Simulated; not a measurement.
# Molecular dynamics of SnHSCl3

- system: SnHSCl3, SMILES [SH][Sn]([Cl])([Cl])[Cl]
- method: RKS BLYP-d3bj/def2-SVP

The geometry comes from this level: PBE0-D4/def2-TZVP. Figures and captions count atoms from 1; the log counts them from 0 in places.

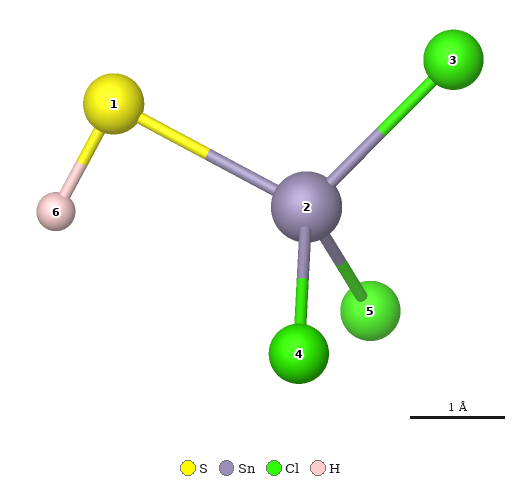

The starting structure (ball-and-stick view, seen at a tilt; atoms are numbered from 1 in the order of the input). Sticks mark near contacts. Bond lengths as drawn: Cl–Sn 2.29 to 2.30 Å, H–S 1.35 Å and S–Sn 2.36 Å.

**Input file**
```yaml
crystal:
  periodic: [false, false, false]
  atoms:
    - {symbol: S, position_ang: [-0.591919, 0.582168, 1.797053]}
    - {symbol: Sn, position_ang: [0.348909, -0.165185, -0.239092]}
    - {symbol: Cl, position_ang: [2.551002, -0.684884, 0.144864]}
    - {symbol: Cl, position_ang: [-0.717790, -2.027173, -1.069883]}
    - {symbol: Cl, position_ang: [0.236952, 1.430901, -1.892907]}
    - {symbol: H, position_ang: [-1.785054, 0.800173, 1.213766]}
basis:
  gaussian: {orbitals: def2-SVP}
hamiltonian: {xc: {name: BLYP}, dispersion: d3bj}
md: {timestep: 0.5 fs, n_steps: 30, ensemble: nve, temperature: 1000, initial_velocities: maxwell_boltzmann, seed: 280}
```

Command:
```bash
dft run in.yaml --threads 4 --pin off --events-out ev --progress --plain --max-ram 10444MiB
```

**Log**
```
Functional definition: BLYP
  name "BLYP"
  cite "Becke, Phys. Rev. A 38, 3098 (1988) doi:10.1103/PhysRevA.38.3098"
  cite "Lee, Yang & Parr, Phys. Rev. B 37, 785 (1988) doi:10.1103/PhysRevB.37.785"
  parameter beta = 0.0042
  parameter a = 0.04918
  parameter b = 0.132
  parameter c = 0.2533
  parameter d = 0.349
  exchange = b88_x(beta = beta)
  correlation = lyp_c(a = a, b = b, c = c, d = d)
1139 factors; their error is unknown
mean field evaluation 1: about -54236.1677 eV, gradient 2.6e1 eV
mean field evaluation 2: about -54232.9866 eV, gradient 4.3e1 eV
mean field evaluation 4: about -54237.9639 eV, gradient 7.8e-1 eV
mean field evaluation 8: about -54237.9129 eV, gradient 1.6e-2 eV
mean field -54237.91287693 eV, -1993.2065344493 hartree, gradient 1.1e-5 eV, S^2 0.000000; 0 other end points of the search recorded, 0 dependent functions left out
the calculation of the forces begins
reference -54237.91321869 eV, -1993.2065470088 hartree; 45, 45 occupied and 58, 58 virtual orbitals, 1139 factors
md step     0: t =     0.00 fs  T =  1000.0 K  F+E_penalty+E_count = -54238.50005334 eV  E_kin = 0.517040 eV  conserved = -54237.98301335 eV  (24 SCF iters)
these checks for a lower state are left out or cut short: starts, cluster_reference, orbital_swaps, neighbouring_geometries, increment
1139 factors; their error is unknown
mean field evaluation 16: about -54237.9761 eV, gradient 5.9e-1 eV
mean field -54237.92373288 eV, -1993.2069333982 hartree, gradient 3.5e-5 eV, S^2 0.000000; 0 other end points of the search recorded, 0 dependent functions left out
the calculation of the forces begins
reference -54237.92407469 eV, -1993.2069459596 hartree; 45, 45 occupied and 58, 58 virtual orbitals, 1139 factors
md step     1: t =     0.50 fs  T =  1019.1 K  F+E_penalty+E_count = -54238.50992100 eV  E_kin = 0.526904 eV  conserved = -54237.98301730 eV  (25 SCF iters)
[... from here on the SCF iterations and repeated set-up lines of each step are left out, up to the last step ...]
md step     2: t =     1.00 fs  T =  1037.5 K  F+E_penalty+E_count = -54238.51948168 eV  E_kin = 0.536452 eV  conserved = -54237.98303018 eV  (26 SCF iters)
md step     3: t =     1.50 fs  T =  1055.0 K  F+E_penalty+E_count = -54238.52852116 eV  E_kin = 0.545473 eV  conserved = -54237.98304805 eV  (25 SCF iters)
md step     4: t =     2.00 fs  T =  1070.9 K  F+E_penalty+E_count = -54238.53674659 eV  E_kin = 0.553681 eV  conserved = -54237.98306576 eV  (25 SCF iters)
md step     5: t =     2.50 fs  T =  1084.6 K  F+E_penalty+E_count = -54238.54386645 eV  E_kin = 0.560788 eV  conserved = -54237.98307849 eV  (26 SCF iters)
md step     6: t =     3.00 fs  T =  1095.8 K  F+E_penalty+E_count = -54238.54966637 eV  E_kin = 0.566583 eV  conserved = -54237.98308307 eV  (26 SCF iters)
md step     7: t =     3.50 fs  T =  1104.3 K  F+E_penalty+E_count = -54238.55406008 eV  E_kin = 0.570982 eV  conserved = -54237.98307845 eV  (26 SCF iters)
md step     8: t =     4.00 fs  T =  1110.2 K  F+E_penalty+E_count = -54238.55710625 eV  E_kin = 0.574040 eV  conserved = -54237.98306578 eV  (26 SCF iters)
md step     9: t =     4.50 fs  T =  1113.9 K  F+E_penalty+E_count = -54238.55899090 eV  E_kin = 0.575943 eV  conserved = -54237.98304785 eV  (26 SCF iters)
md step    10: t =     5.00 fs  T =  1115.9 K  F+E_penalty+E_count = -54238.55998464 eV  E_kin = 0.576956 eV  conserved = -54237.98302843 eV  (25 SCF iters)
md step    11: t =     5.50 fs  T =  1116.7 K  F+E_penalty+E_count = -54238.56038600 eV  E_kin = 0.577375 eV  conserved = -54237.98301068 eV  (26 SCF iters)
md step    12: t =     6.00 fs  T =  1116.9 K  F+E_penalty+E_count = -54238.56046623 eV  E_kin = 0.577468 eV  conserved = -54237.98299787 eV  (26 SCF iters)
md step    13: t =     6.50 fs  T =  1116.8 K  F+E_penalty+E_count = -54238.56042079 eV  E_kin = 0.577429 eV  conserved = -54237.98299169 eV  (26 SCF iters)
md step    14: t =     7.00 fs  T =  1116.6 K  F+E_penalty+E_count = -54238.56033910 eV  E_kin = 0.577346 eV  conserved = -54237.98299293 eV  (25 SCF iters)
md step    15: t =     7.50 fs  T =  1116.3 K  F+E_penalty+E_count = -54238.56019302 eV  E_kin = 0.577192 eV  conserved = -54237.98300102 eV  (26 SCF iters)
md step    16: t =     8.00 fs  T =  1115.6 K  F+E_penalty+E_count = -54238.55984680 eV  E_kin = 0.576833 eV  conserved = -54237.98301404 eV  (26 SCF iters)
md step    17: t =     8.50 fs  T =  1114.1 K  F+E_penalty+E_count = -54238.55908747 eV  E_kin = 0.576058 eV  conserved = -54237.98302928 eV  (26 SCF iters)
md step    18: t =     9.00 fs  T =  1111.4 K  F+E_penalty+E_count = -54238.55767059 eV  E_kin = 0.574628 eV  conserved = -54237.98304293 eV  (26 SCF iters)
md step    19: t =     9.50 fs  T =  1106.9 K  F+E_penalty+E_count = -54238.55537724 eV  E_kin = 0.572326 eV  conserved = -54237.98305159 eV  (26 SCF iters)
md step    20: t =    10.00 fs  T =  1100.5 K  F+E_penalty+E_count = -54238.55206928 eV  E_kin = 0.569017 eV  conserved = -54237.98305245 eV  (25 SCF iters)
md step    21: t =    10.50 fs  T =  1092.2 K  F+E_penalty+E_count = -54238.54773289 eV  E_kin = 0.564689 eV  conserved = -54237.98304428 eV  (26 SCF iters)
md step    22: t =    11.00 fs  T =  1082.1 K  F+E_penalty+E_count = -54238.54249671 eV  E_kin = 0.559469 eV  conserved = -54237.98302798 eV  (26 SCF iters)
md step    23: t =    11.50 fs  T =  1070.7 K  F+E_penalty+E_count = -54238.53661618 eV  E_kin = 0.553609 eV  conserved = -54237.98300699 eV  (26 SCF iters)
md step    24: t =    12.00 fs  T =  1058.8 K  F+E_penalty+E_count = -54238.53042148 eV  E_kin = 0.547436 eV  conserved = -54237.98298580 eV  (26 SCF iters)
md step    25: t =    12.50 fs  T =  1046.9 K  F+E_penalty+E_count = -54238.52424190 eV  E_kin = 0.541272 eV  conserved = -54237.98296991 eV  (26 SCF iters)
md step    26: t =    13.00 fs  T =  1035.4 K  F+E_penalty+E_count = -54238.51832278 eV  E_kin = 0.535359 eV  conserved = -54237.98296334 eV  (26 SCF iters)
md step    27: t =    13.50 fs  T =  1024.7 K  F+E_penalty+E_count = -54238.51276273 eV  E_kin = 0.529795 eV  conserved = -54237.98296765 eV  (26 SCF iters)
md step    28: t =    14.00 fs  T =  1014.4 K  F+E_penalty+E_count = -54238.50749019 eV  E_kin = 0.524509 eV  conserved = -54237.98298139 eV  (26 SCF iters)
md step    29: t =    14.50 fs  T =  1004.3 K  F+E_penalty+E_count = -54238.50228708 eV  E_kin = 0.519287 eV  conserved = -54237.98300014 eV  (26 SCF iters)
these checks for a lower state are left out or cut short: starts, cluster_reference, orbital_swaps, neighbouring_geometries, increment
1139 factors; their error is unknown
mean field -54237.94673543 eV, -1993.2077787263 hartree, gradient 3.4e-5 eV, S^2 0.000000; 0 other end points of the search recorded, 0 dependent functions left out
the calculation of the forces begins
reference -54237.94708243 eV, -1993.2077914784 hartree; 45, 45 occupied and 58, 58 virtual orbitals, 1139 factors
1139 factors; their error is unknown
mean field evaluation 192: about -54237.9467 eV, gradient 4.6e-2 eV
mean field -54237.94673543 eV, -1993.2077787263 hartree, gradient 3.4e-5 eV, S^2 0.000000; 1 other end points of the search recorded, 0 dependent functions left out
the calculation of the forces begins
reference -54237.94708243 eV, -1993.2077914784 hartree; 45, 45 occupied and 58, 58 virtual orbitals, 1139 factors
md step    30: t =    15.00 fs  T =   993.8 K  F+E_penalty+E_count = -54238.49685342 eV  E_kin = 0.513835 eV  conserved = -54237.98301881 eV  (27 SCF iters)
```

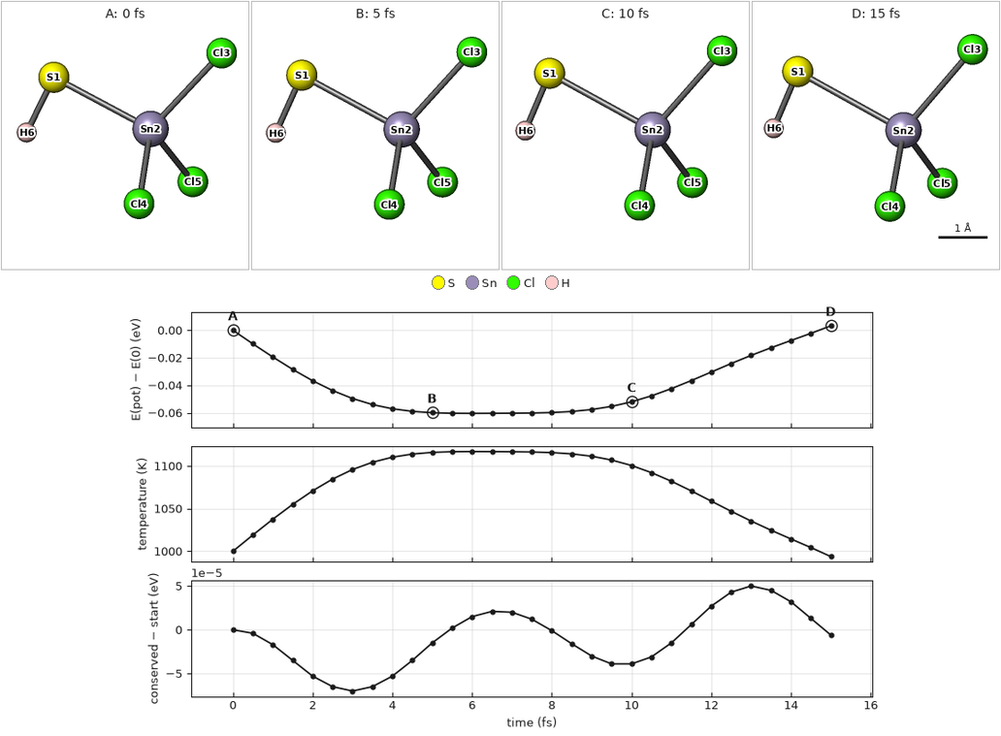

Frames of the molecular dynamics (ball-and-stick, seen at a tilt) above the curves, on which the letters mark them. The trajectory kept here has 31 frames over 15 fs. The temperature starts at 1000 K, ranges from 994 to 1117 K and averages 1068 K over the second half. The potential energy ends 0.003 eV above its first value. The conserved quantity stays within 0.00012 eV. After an unweighted best fit of the last frame on the first, the root-mean-square displacement is 0.11 Å.

```
Total energy: -54238.49720042 eV, -1993.2280079417 hartree
Atom 0 at    -0.637520     0.679748     1.969275 Å, force     0.683800    -0.526574    -1.099876 eV/Å
Atom 1 at     0.367148    -0.183470    -0.288709 Å, force    -0.630870     0.295076     1.730261 eV/Å
Atom 2 at     2.602094    -0.705204     0.206727 Å, force     0.303133    -0.076901    -0.037133 eV/Å
Atom 3 at    -0.746039    -2.091853    -1.110584 Å, force    -0.086659    -0.179919    -0.082234 eV/Å
Atom 4 at     0.194676     1.485401    -1.906516 Å, force     0.004098     0.402362    -0.451447 eV/Å
Atom 5 at    -1.799291     0.922552     1.313849 Å, force    -0.273503     0.085957    -0.059570 eV/Å
Dipole moment:    -0.215447     0.096441     0.043887 e Å
```

**Trajectory as extended XYZ (Å, eV, eV/Å), 15 of the 31 frames kept, from step=0 to step=30**
```
6
Properties=species:S:1:pos:R:3:forces:R:3 step=0 time_fs=0.0 energy=-54238.50005 temperature=1000.0
S    -0.5919    0.5822    1.7971    0.0683   0.2209   1.0427
Sn    0.3489   -0.1652   -0.2391   -0.1219   0.0755   0.1770
Cl    2.5510   -0.6849    0.1449    1.1028  -0.2570   0.2043
Cl   -0.7178   -2.0272   -1.0699   -0.5359  -0.9306  -0.4005
Cl    0.2370    1.4309   -1.8929   -0.0563   0.8050  -0.8127
H    -1.7851    0.8002    1.2138   -0.4570   0.0863  -0.2108
6
Properties=species:S:1:pos:R:3:forces:R:3 step=2 time_fs=1.0 energy=-54238.51948 temperature=1037.5
S    -0.5949    0.5888    1.8089    0.1029   0.1479   0.7874
Sn    0.3504   -0.1665   -0.2430   -0.2020   0.1164   0.3942
Cl    2.5527   -0.6858    0.1487    1.0783  -0.2520   0.1940
Cl   -0.7189   -2.0301   -1.0720   -0.5182  -0.8995  -0.3860
Cl    0.2342    1.4331   -1.8924   -0.0553   0.8060  -0.8153
H    -1.7858    0.8070    1.2154   -0.4058   0.0812  -0.1743
6
Properties=species:S:1:pos:R:3:forces:R:3 step=4 time_fs=2.0 energy=-54238.53675 temperature=1070.9
S    -0.5979    0.5955    1.8210    0.0338   0.0974   0.4953
Sn    0.3518   -0.1679   -0.2469   -0.2744   0.1522   0.5939
Cl    2.5547   -0.6869    0.1527    1.0487  -0.2458   0.1826
Cl   -0.7202   -2.0333   -1.0743   -0.4980  -0.8645  -0.3700
Cl    0.2315    1.4356   -1.8921   -0.0539   0.8028  -0.8138
H    -1.7904    0.8145    1.2155   -0.2563   0.0578  -0.0879
6
Properties=species:S:1:pos:R:3:forces:R:3 step=6 time_fs=3.0 energy=-54238.54967 temperature=1095.8
S    -0.6009    0.6022    1.8333   -0.0922   0.0613   0.1882
Sn    0.3532   -0.1692   -0.2507   -0.3391   0.1830   0.7759
Cl    2.5570   -0.6880    0.1566    1.0138  -0.2383   0.1701
Cl   -0.7215   -2.0368   -1.0766   -0.4753  -0.8257  -0.3527
Cl    0.2287    1.4382   -1.8920   -0.0520   0.7952  -0.8081
H    -1.7973    0.8226    1.2147   -0.0552   0.0244   0.0267
6
Properties=species:S:1:pos:R:3:forces:R:3 step=9 time_fs=4.5 energy=-54238.55899 temperature=1113.9
S    -0.6054    0.6122    1.8518   -0.2730   0.0130  -0.2421
Sn    0.3553   -0.1711   -0.2563   -0.4215   0.2203   1.0155
Cl    2.5610   -0.6897    0.1627    0.9520  -0.2248   0.1495
Cl   -0.7239   -2.0424   -1.0803   -0.4372  -0.7609  -0.3244
Cl    0.2245    1.4426   -1.8923   -0.0484   0.7758  -0.7916
H    -1.8082    0.8351    1.2143    0.2281  -0.0233   0.1931
6
Properties=species:S:1:pos:R:3:forces:R:3 step=11 time_fs=5.5 energy=-54238.56039 temperature=1116.7
S    -0.6085    0.6190    1.8640   -0.3303  -0.0260  -0.4774
Sn    0.3566   -0.1724   -0.2599   -0.4666   0.2395   1.1534
Cl    2.5639   -0.6910    0.1668    0.9047  -0.2143   0.1345
Cl   -0.7256   -2.0464   -1.0829   -0.4093  -0.7138  -0.3041
Cl    0.2217    1.4459   -1.8927   -0.0455   0.7575  -0.7753
H    -1.8131    0.8432    1.2162    0.3470  -0.0428   0.2689
6
Properties=species:S:1:pos:R:3:forces:R:3 step=13 time_fs=6.5 energy=-54238.56042 temperature=1116.8
S    -0.6117    0.6257    1.8761   -0.3120  -0.0752  -0.6565
Sn    0.3579   -0.1737   -0.2635   -0.5043   0.2548   1.2742
Cl    2.5671   -0.6923    0.1709    0.8529  -0.2027   0.1187
Cl   -0.7274   -2.0505   -1.0855   -0.3797  -0.6640  -0.2828
Cl    0.2189    1.4493   -1.8934   -0.0422   0.7349  -0.7549
H    -1.8148    0.8510    1.2206    0.3854  -0.0478   0.3014
6
Properties=species:S:1:pos:R:3:forces:R:3 step=15 time_fs=7.5 energy=-54238.56019 temperature=1116.3
S    -0.6150    0.6324    1.8880   -0.2124  -0.1361  -0.7753
Sn    0.3592   -0.1749   -0.2669   -0.5351   0.2665   1.3788
Cl    2.5706   -0.6936    0.1750    0.7969  -0.1901   0.1019
Cl   -0.7293   -2.0549   -1.0883   -0.3486  -0.6117  -0.2606
Cl    0.2161    1.4529   -1.8942   -0.0386   0.7084  -0.7306
H    -1.8128    0.8582    1.2278    0.3378  -0.0369   0.2857
6
Properties=species:S:1:pos:R:3:forces:R:3 step=17 time_fs=8.5 energy=-54238.55909 temperature=1114.1
S    -0.6183    0.6390    1.8996   -0.0377  -0.2080  -0.8360
Sn    0.3604   -0.1761   -0.2702   -0.5597   0.2752   1.4679
Cl    2.5742   -0.6950    0.1792    0.7372  -0.1766   0.0845
Cl   -0.7313   -2.0594   -1.0911   -0.3162  -0.5573  -0.2376
Cl    0.2133    1.4567   -1.8953   -0.0345   0.6779  -0.7025
H    -1.8076    0.8652    1.2378    0.2108  -0.0112   0.2238
6
Properties=species:S:1:pos:R:3:forces:R:3 step=19 time_fs=9.5 energy=-54238.55538 temperature=1106.9
S    -0.6217    0.6456    1.9111    0.1925  -0.2876  -0.8492
Sn    0.3616   -0.1773   -0.2734   -0.5791   0.2815   1.5422
Cl    2.5781   -0.6965    0.1834    0.6746  -0.1624   0.0665
Cl   -0.7334   -2.0641   -1.0939   -0.2826  -0.5012  -0.2142
Cl    0.2104    1.4607   -1.8966   -0.0299   0.6438  -0.6710
H    -1.8004    0.8720    1.2498    0.0246   0.0260   0.1257
6
Properties=species:S:1:pos:R:3:forces:R:3 step=21 time_fs=10.5 energy=-54238.54773 temperature=1092.2
S    -0.6250    0.6521    1.9222    0.4433  -0.3686  -0.8346
Sn    0.3627   -0.1785   -0.2765   -0.5943   0.2859   1.6028
Cl    2.5821   -0.6980    0.1876    0.6095  -0.1475   0.0480
Cl   -0.7356   -2.0689   -1.0969   -0.2481  -0.4439  -0.1903
Cl    0.2076    1.4648   -1.8980   -0.0249   0.6062  -0.6364
H    -1.7930    0.8791    1.2631   -0.1855   0.0680   0.0105
6
Properties=species:S:1:pos:R:3:forces:R:3 step=24 time_fs=12.0 energy=-54238.53042 temperature=1058.8
S    -0.6297    0.6617    1.9385    0.7499  -0.4725  -0.8237
Sn    0.3643   -0.1802   -0.2809   -0.6111   0.2902   1.6697
Cl    2.5885   -0.7003    0.1940    0.5088  -0.1244   0.0198
Cl   -0.7390   -2.0764   -1.1014   -0.1951  -0.3564  -0.1541
Cl    0.2033    1.4714   -1.9005   -0.0164   0.5440  -0.5794
H    -1.7858    0.8910    1.2829   -0.4361   0.1191  -0.1323
6
Properties=species:S:1:pos:R:3:forces:R:3 step=26 time_fs=13.0 energy=-54238.51832 temperature=1035.4
S    -0.6325    0.6678    1.9490    0.8389  -0.5160  -0.8648
Sn    0.3653   -0.1813   -0.2836   -0.6195   0.2921   1.6999
Cl    2.5929   -0.7019    0.1982    0.4405  -0.1087   0.0008
Cl   -0.7413   -2.0815   -1.1044   -0.1591  -0.2975  -0.1300
Cl    0.2004    1.4759   -1.9024   -0.0100   0.4991  -0.5385
H    -1.7859    0.9003    1.2947   -0.4908   0.1310  -0.1674
6
Properties=species:S:1:pos:R:3:forces:R:3 step=28 time_fs=14.0 energy=-54238.50749 temperature=1014.4
S    -0.6352    0.6739    1.9593    0.8107  -0.5330  -0.9601
Sn    0.3662   -0.1824   -0.2862   -0.6260   0.2937   1.7198
Cl    2.5975   -0.7036    0.2025    0.3718  -0.0928  -0.0182
Cl   -0.7436   -2.0866   -1.1075   -0.1229  -0.2386  -0.1060
Cl    0.1975    1.4806   -1.9044   -0.0032   0.4517  -0.4958
H    -1.7905    0.9109    1.3049   -0.4305   0.1191  -0.1396
6
Properties=species:S:1:pos:R:3:forces:R:3 step=30 time_fs=15.0 energy=-54238.49685 temperature=993.8
S    -0.6375    0.6797    1.9693    0.6838  -0.5266  -1.0999
Sn    0.3671   -0.1835   -0.2887   -0.6309   0.2951   1.7303
Cl    2.6021   -0.7052    0.2067    0.3031  -0.0769  -0.0371
Cl   -0.7460   -2.0919   -1.1106   -0.0867  -0.1799  -0.0822
Cl    0.1947    1.4854   -1.9065    0.0041   0.4024  -0.4514
H    -1.7993    0.9226    1.3138   -0.2735   0.0860  -0.0596
```

**Key numbers**

```tsv
quantity	value
outcome	finished
mean temperature over the second half	1068 K
trajectory	30 steps, 15 fs
ensemble	nve
temperature in the input	1000 K
time step	0.5 fs
potential energy (last step)	−54238.4972 eV
mean-field energy (last step)	−54237.9471 eV
dispersion energy (last step)	−0.5501 eV
SCF solution under orbital rotations (last step)	stable
largest force (length of the vector) (last step)	1.865 eV/Å
dipole moment (last step)	1.15 D
hardware	4 threads of Arm Neoverse V2, 23 GiB of memory available, shared host
wall time	30 s (CPU time 1.8 min)
peak memory	0.44 GiB
```

So short a trajectory is not equilibrated.
